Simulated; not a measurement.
# TiHg: field-gradient calculation

- system: TiHg (C2/m, 2 atoms in the cell)
- method: DFT, LDA, PAW with the program's default frozen-core files, scalar-relativistic, no spin polarisation

The structure derives from an entry of the Crystallography Open Database. It belongs to a series of runs on one base structure; here: equal xy, yz and zx shear strains of +2 %, PAW files. Figures and captions count atoms from 1; the log counts them from 0 in places.

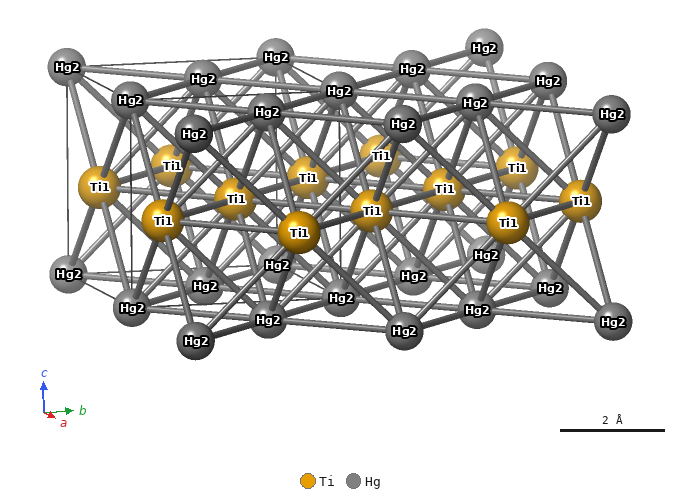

*The structure as given in the input (ball-and-stick view of the cell 2 times as large as that of the calculation, set on its symmetry axes, repeated 2 × 2 × 1, seen slightly off an axis; atoms are numbered from 1 in the order of the input). An atom can appear more than once, as a periodic image.*

## The input
```yaml
crystal:
  lattice:
    - [3.009, 0.03009, 0.03009]
    - [0.03009, 3.009, 0.03009]
    - [0.04041, 0.04041, 4.041]
  atoms:
    - { symbol: Ti, position: [0.5, 0.5, 0.5] }
    - { symbol: Hg, position: [0.0, 0.0, 0.0] }
kpoints:
  mp_grid: { grid: [14, 14, 10] }
scf:
  occupations: { method: fermi_dirac, width: 0.08 }
hamiltonian:
  xc: lda
  pseudopotentials: { kind: paw }
output:
  forces: true
  stress: true
  eigenvalues: true
  efg: { contact_densities: true }
  write_density: true
  write_potential: true
  elf: true
  volumetric_format: npy
```

Machine: 1 thread of Arm Neoverse V1, 24 GiB of memory available, shared host.

Command:
```bash
dft run input.yaml --threads 1 --pin off --max-ram 3072MiB --backend cpu --events-out ev --progress --plain --runs-dir out
```

## Output
```
Hg: output.efg is read without spin–orbit coupling, which moves field gradients at and beside such atoms by some per cent and up to a factor of two; PAW files take it under magnetization.noncollinear and magnetization.spin_orbit
Engine: dft, aarch64-unknown-linux-gnu
Pseudopotentials: kind: paw
Pseudopotential: Ti, paw, valence charge 12, recommended cutoff 420 eV (normal), Ti.paw
Pseudopotential: Hg, paw, valence charge 20, recommended cutoff 420 eV (normal), Hg.paw
Functional definition: SPW92
  exchange = slater_x
  correlation = pw_c
Crystal: 2 atoms, lattice volume = 36.577 Å³
Basis set: ecut = 420 eV, 701 PW (Γ)
Bands: 20, of which v1, the nominal top of the filled ones, is band 16 counted from 1 (15 counted from 0)
Symmetry: 4 space group operations
Space group: C2/m (ITA 12), of the structure as read, at distance tolerance 3.3e-5 Å
k-points: 534 of 1960
Non-local potential: Ti, projectors of the file, l = 0: 3, l = 1: 2, l = 2: 3, l = 3: 1
Non-local potential: Hg, projectors of the file, l = 0: 3, l = 1: 2, l = 2: 2, l = 3: 1
PAW form: soft (Blöchl's): semilocal exchange-correlation on the pseudo side does not see the compensation charge
PAW frozen core: Ti, regenerated for the run's functional, and the local potential with it (the file was generated under x = pbe(κ = 0.804, μ = 0.2195149727645171), c = pbe(β = 0.06672455060314922))
PAW frozen core: Hg, regenerated for the run's functional, and the local potential with it (the file was generated under x = pbe(κ = 0.804, μ = 0.2195149727645171), c = pbe(β = 0.06672455060314922))
PAW one-centre angular grid: Ti, 590 points (default); XC on 64 Gauss nodes
PAW one-centre angular grid: Hg, 590 points (default); XC on 64 Gauss nodes
Initial density: superposition of atomic densities (neutral atoms: chi_scale 0, normalization atom), corrected by the library's trained network
Initial wavefunctions: pseudopotential atomic-orbital guess
Functional: x = slater, c = lda
SCF iter   1: F=—  HF=-15973.069129 eV  |F-HF|=—  |Δ(HF+E_count)|=         —  Δρ=7.27e-3  dr2=1.43e-2  ethr=1.77e-3  ⟨swp⟩=4.1  Hψ=40465  notcnv=0
preconditioner: auto → Kerker (q_TF=auto, 2.668 Å⁻¹)  [metal: Δε(μ)=0.006 eV  Ē_g=7.407 eV  σ=0.080 eV  W_gap=0.02  n_scr=14 (ndim 8)  ℏωp=24.6 eV  f_vac=0.000  D(μ)=2.73/eV (n_scr^D=28)]
SCF iter   2: F=—  HF=-15973.067130 eV  |F-HF|=—  |Δ(HF+E_count)|=   2.00e-3  Δρ=2.66e-3  dr2=1.26e-3  ethr=4.47e-5  ⟨swp⟩=2.0  Hψ=18091  notcnv=0
SCF iter   3: F=—  HF=-15973.066940 eV  |F-HF|=—  |Δ(HF+E_count)|=   1.90e-4  Δρ=1.12e-3  dr2=3.08e-4  ethr=3.95e-6  ⟨swp⟩=2.7  Hψ=14410  notcnv=0
SCF iter   4: F=—  HF=-15973.066898 eV  |F-HF|=—  |Δ(HF+E_count)|=   4.12e-5  Δρ=2.46e-4  dr2=3.25e-5  ethr=9.62e-7  ⟨swp⟩=1.8  Hψ=11407  notcnv=0
SCF iter   5: F=—  HF=-15973.066886 eV  |F-HF|=—  |Δ(HF+E_count)|=   1.20e-5  Δρ=7.59e-5  dr2=3.07e-6  ethr=1.01e-7  ⟨swp⟩=2.0  Hψ=11902  notcnv=0
SCF iter   6: F=—  HF=-15973.066885 eV  |F-HF|=—  |Δ(HF+E_count)|=   8.32e-7  Δρ=2.48e-5  dr2=3.18e-7  ethr=9.58e-9  ⟨swp⟩=2.0  Hψ=13691  notcnv=0
SCF iter   7: F=-15973.066885 eV  HF=-15973.066885 eV  |F-HF|=3.58e-9  |Δ(HF+E_count)|=   5.13e-8  Δρ=5.44e-6  dr2=9.11e-9  ethr=3.13e-10  ⟨swp⟩=8.2  Hψ=65949  notcnv=0
SCF 1 converged in 7 iterations: F = -15973.066885 eV  dr2 = 9.11e-9
  greatest PAW one-centre occupation: 1.000 electrons in one spin orbital (limit 2), on the Hg atom at site 1 (counted from 0), in its partial waves of l = 0
```

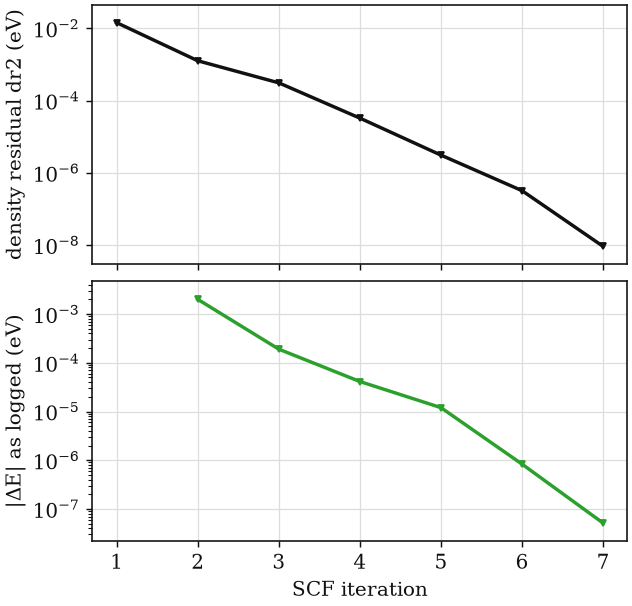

*Convergence of the self-consistent field: density residual dr2 and size of the energy change against the SCF iteration.*

The residual falls at every step.

```
SCF converged after 7 iterations
Free energy (F): -15973.066885 eV
Harris-Foulkes:  -15973.066885 eV  (|F-HF|=3.58e-9)
Internal energy: -15973.010384 eV  (E = F + TS)
E sigma→0 (E₀):  -15973.038635 eV
Entropy (-TS):   -0.056502 eV (-28.251 meV/atom)
Fermi energy:    16.249344 eV
--- Per-component energies (eV) ---
  E_band       = -494.914519
  E_kinetic    = 876.260989
  E_local      = -3142.414028  (includes V_loc(G=0)·N_el)
  E_nonlocal   = 89.858689
  E_hartree    = 1341.344936
  E_xc         = -317.138969
  E_vxc        = -385.634354  (∫ρ·V_xc dr)
  E_paw        = -10651.976598  (= ΣΔE_a)
  E_vpaw       = -615.674179  (= ΣTr[D̂ρ^β])
  E_aug_tail   = 0.000945  (compensation charges beyond the density's cutoff)
  E_ewald      = -4169.848392
  E_core_change = 0.902043  (= ΣΔE_core)
  E_smearing   = -0.056502  (= −TS)
  E_closure    = 0.000000  (closes the sum)
  Σ components = -15973.066885   (vs F -15973.066885, Δ=0.00e0)
--- Forces (eV/Å), atoms counted from 1 ---
  atom   1  Ti     0.00000000     0.00000000     0.00000000
  atom   2  Hg     0.00000000     0.00000000     0.00000000
  max |Σ_I F_I| component: 3.94e-31 eV/Å
--- Stress (GPa, compression-positive) ---
       -6.756980      -0.591641      -1.396786
       -0.591641      -6.756980      -1.396786
       -1.396785      -1.396785      -6.034781
  P = ⅓ Tr σ = -6.5162 GPa (-65.162 kbar)
--- PAW observables at the nuclei: V_zz in 10²¹ V/m², potentials from the cell's mean, atoms counted from 1 ---
  atom   1  Ti V_zz =    +2.853080   η = 0.0544   by run symmetry: allowed
            electrostatic potential = -2535.462958 V   contact ρ = 56417.378618 e/Å³
  atom   2  Hg V_zz =   -20.320674   η = 0.0776   by run symmetry: allowed
            electrostatic potential = -16796.105992 V   contact ρ = 14075573.473083 e/Å³
--- Band table (eV; the first three rows and the last of 534) ---
  k-point 0: bands = ["-99.3373", "-47.6047", "-47.5854", "-47.5758", "-40.2299", "-16.9219", "-16.5915", "-16.5850", "6.8472", "7.7087", "8.1981", "9.2376", "9.2932", "9.7515", "15.8009", "15.9528", "17.4988", "18.1787", "18.2049", "18.6936"]
  k-point 1: bands = ["-99.3373", "-47.6048", "-47.5854", "-47.5758", "-40.2298", "-16.9238", "-16.5916", "-16.5851", "6.9189", "7.7157", "8.2617", "9.2432", "9.2967", "9.7532", "15.5907", "15.7725", "17.3351", "18.0985", "18.1141", "18.6863"]
  k-point 2: bands = ["-99.3373", "-47.6050", "-47.5853", "-47.5758", "-40.2294", "-16.9287", "-16.5918", "-16.5852", "7.1037", "7.7341", "8.4695", "9.2580", "9.3060", "9.7577", "14.5965", "15.6985", "17.1410", "17.8935", "17.9025", "18.6675"]
  k-point 533: bands = ["-99.3348", "-47.6268", "-47.6230", "-47.5940", "-40.1734", "-16.8783", "-16.8248", "-16.8200", "7.8888", "8.4183", "8.4374", "9.5703", "10.4717", "14.1733", "14.4810", "14.6108", "17.3984", "17.8202", "19.4394", "21.8759"]
```

## File rho_z.tsv
```
# z_ang	rho[e/angstrom^3]
# format = dft-planar-average/11
# lattice	3.009000000	0.030090000	0.030090000
# lattice	0.030090000	3.009000000	0.030090000
# lattice	0.040410000	0.040410000	4.041000000
# sites	2
# site	22	1.539750000	1.539750000	2.050590000
# site	80	0.000000000	0.000000000	0.000000000
0.000000	2.052312e0
0.134713	1.945041e0
0.269427	1.660580e0
0.404140	1.285599e0
0.538854	9.120510e-1
0.673567	6.069151e-1
0.808281	4.029710e-1
0.942994	2.969104e-1
1.077708	2.564898e-1
1.212421	2.653758e-1
1.347135	3.458864e-1
1.481848	5.200135e-1
1.616562	7.666778e-1
1.751275	1.015617e0
1.885989	1.190754e0
2.020702	1.252185e0
2.155416	1.190754e0
2.290129	1.015617e0
2.424842	7.666778e-1
2.559556	5.200135e-1
2.694269	3.458864e-1
2.828983	2.653758e-1
2.963696	2.564898e-1
3.098410	2.969104e-1
3.233123	4.029710e-1
3.367837	6.069151e-1
3.502550	9.120510e-1
3.637264	1.285599e0
3.771977	1.660580e0
3.906691	1.945041e0
```

## File v_z.tsv
```
# z_ang	v_es[eV]	v_tot[eV]
# format = dft-planar-average/11
# xc	lda
# density_cutoff_ev	1680
# datasets	Ti=:simpson_from_first_knot:soft:shift=-1856575	Hg=:simpson_from_first_knot:soft:shift=-2330627
# lattice	3.009000000	0.030090000	0.030090000
# lattice	0.030090000	3.009000000	0.030090000
# lattice	0.040410000	0.040410000	4.041000000
# sites	2
# site	22	1.539750000	1.539750000	2.050590000
# site	80	0.000000000	0.000000000	0.000000000
0.000000	3.046017e0	-1.144483e1
0.134713	3.315518e0	-1.103711e1
0.269427	4.143521e0	-9.809257e0
0.404140	5.575351e0	-7.765208e0
0.538854	7.591671e0	-5.007787e0
0.673567	9.995636e0	-1.834702e0
0.808281	1.230272e1	1.169606e0
0.942994	1.386562e1	3.259294e0
1.077708	1.416692e1	3.828532e0
1.212421	1.327412e1	2.907256e0
1.347135	1.173776e1	1.088291e0
1.481848	1.003035e1	-1.046729e0
1.616562	8.484022e0	-3.034957e0
1.751275	7.289909e0	-4.582726e0
1.885989	6.541980e0	-5.545818e0
2.020702	6.285461e0	-5.872493e0
2.155416	6.541980e0	-5.545818e0
2.290129	7.289909e0	-4.582726e0
2.424842	8.484022e0	-3.034957e0
2.559556	1.003035e1	-1.046729e0
2.694269	1.173776e1	1.088291e0
2.828983	1.327412e1	2.907256e0
2.963696	1.416692e1	3.828532e0
3.098410	1.386562e1	3.259294e0
3.233123	1.230272e1	1.169606e0
3.367837	9.995636e0	-1.834702e0
3.502550	7.591671e0	-5.007787e0
3.637264	5.575351e0	-7.765208e0
3.771977	4.143521e0	-9.809257e0
3.906691	3.315518e0	-1.103711e1
```

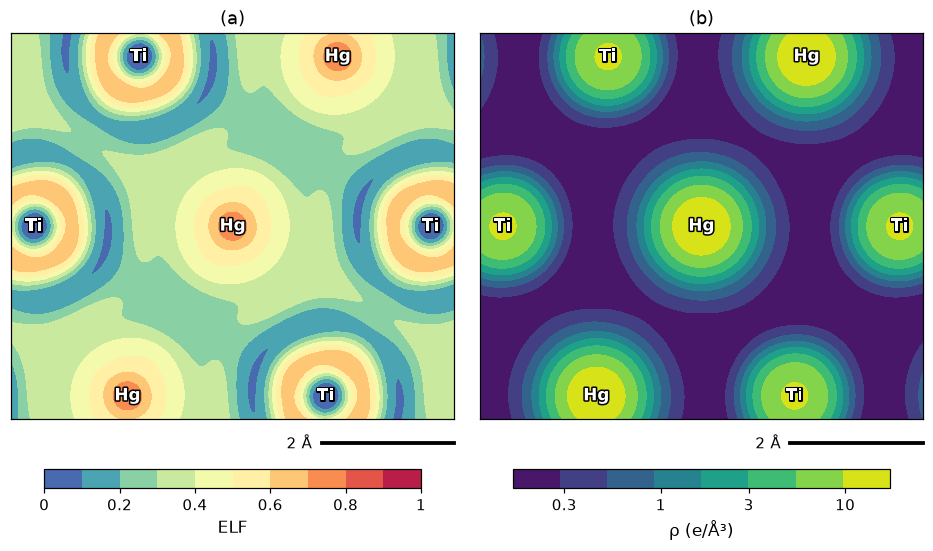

*(a) electron localisation function; (b) valence pseudo-density on the (111) plane of the conventional cell.*

Ti–Hg (2.92 Å): ρ is about 0.23 e/Å³ halfway, with its minimum of 0.21 e/Å³ about 1.3 Å from Ti; the ELF is about 0.30 at the midpoint (no shared electron pair). Ti–Ti (3.01 Å): the density is about 0.18 e/Å³ at the midpoint; the ELF is about 0.30 at the midpoint; no localised pair between them. Hg–Hg (3.01 Å): ρ at the midpoint is about 0.25 e/Å³; the ELF is about 0.20 at the midpoint (no shared electron pair). Ti–Hg (2.99 Å): ρ at the midpoint is about 0.21 e/Å³, with its minimum of 0.19 e/Å³ about 1.3 Å from Ti; the ELF is about 0.30 at the midpoint (no shared electron pair). Away from the nuclei the density in this plane falls to 0.16 e/Å³ at its lowest. The strong features right at Ti and Hg lie inside the PAW spheres (semicore, d or f shells) and say nothing about bonding. In a PAW calculation such maps are meaningful between the atoms, not at the nuclei.

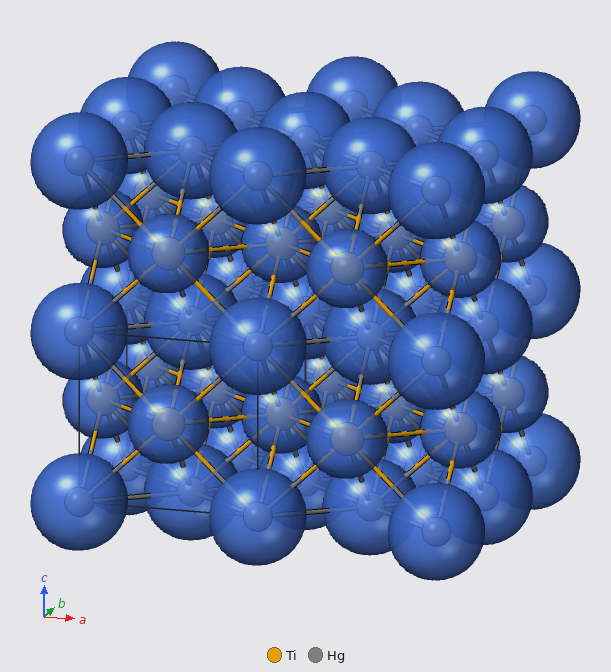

*Isosurface of the valence pseudo-density at 0.5 e/Å³ (blue), seen slightly off an axis. Sticks mark near contacts. The outline is the cell set on symmetry axes.*

At this value the density breaks into separate islands; it holds about 80 % of the electrons treated as valence (semicore included). It is pinched off along the Ti–Hg (2.91 Å), Ti–Ti (3.01 Å), Hg–Hg (3.01 Å) and Ti–Hg (2.99 Å) contacts. On the grid the lowest density along these lines, outside the cores, is 0.21 e/Å³ (Ti–Hg, 2.91 Å), 0.18 e/Å³ (Ti–Ti, 3.01 Å), 0.25 e/Å³ (Hg–Hg, 3.01 Å) and 0.19 e/Å³ (Ti–Hg, 2.99 Å).

## Results in brief

- outcome: converged
- space group (tolerance 0.01 Å): C2/m (12)
- electrons treated: 32
- free energy: −15973.0669 eV
- Fermi energy: 16.249 eV
- pressure: −6.52 GPa
- field gradient V_zz (10²¹ V/m²): Ti 2.85, Hg −20.32
- largest force (length of the vector): under 0.001 eV/Å
- wall time: 27 s
- peak memory: 0.59 GiB

## Notes

The program warns: the field gradients leave out spin–orbit coupling. Spin–orbit coupling is left out, which matters for Hg. The cell is under a tension of 6.5 GPa at this level, so it is not at its equilibrium volume.
